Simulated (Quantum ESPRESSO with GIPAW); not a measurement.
# ¹³C powder pattern of CSO at rest

CSO in the trigonal space group R3m. The magnetic shielding tensors come from a GIPAW calculation (PBEsol, Quantum ESPRESSO), after the atoms had been relaxed in the given cell. Shifts (zero: tetramethylsilane) follow from the shieldings by a line fitted to 6 measured values of other solids, which scatter about it by 0.8 ppm. The plot shows what the C site would give in a powder that doesn't spin, from the shielding tensor alone; couplings to other nuclei are left out, and 5.6 ppm of broadening is added.

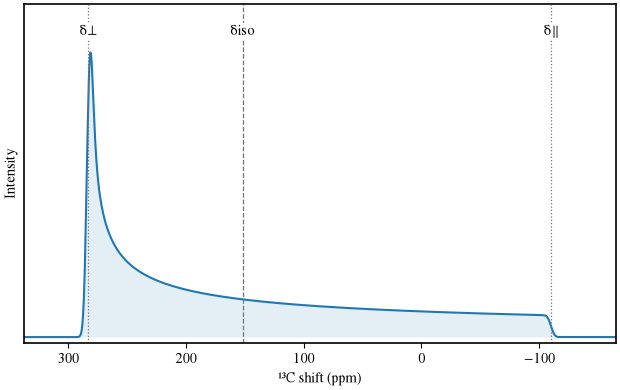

Each C atom has one O and one S at 1.17 to 1.56 Å. Two of the three principal shifts coincide, so the pattern has one high edge at δ⊥ = 282.9 ppm, where the field lies across the unique axis, and runs out at δ∥ = −110.0 ppm, where it lies along it. Far more crystallites have the axis across the field than along it, which is why the edge at δ⊥ is the high one. The span is 392.9 ppm and the skew 1.00; the mean of the three, 151.9 ppm, is where the line stands under fast magic-angle spinning. The most shielded direction (δ₃₃) points along the short bond to O. The structure is taken as given: this run doesn't tell whether it is the form that the compound takes at room conditions.

Measured cost of this study's runs, whether or not they are used above (PBEsol, CSO, 3 atoms, k-mesh 4×4×4, cutoff 55 Ry), all on 4 MPI ranks of Intel Xeon Platinum 8259CL at 2.50GHz (Skylake/Cascade Lake), shared host:

| program | run | wall time |
| --- | --- | --- |
| Quantum ESPRESSO's pw.x | SCF | 32 s |
| Quantum ESPRESSO's gipaw.x | NMR shieldings | 47 s |

Each time is that of one step. Some steps read the files of earlier runs, which need not all be listed here.

[This study's Quantum ESPRESSO runs used a patched development version (8.0dev).]
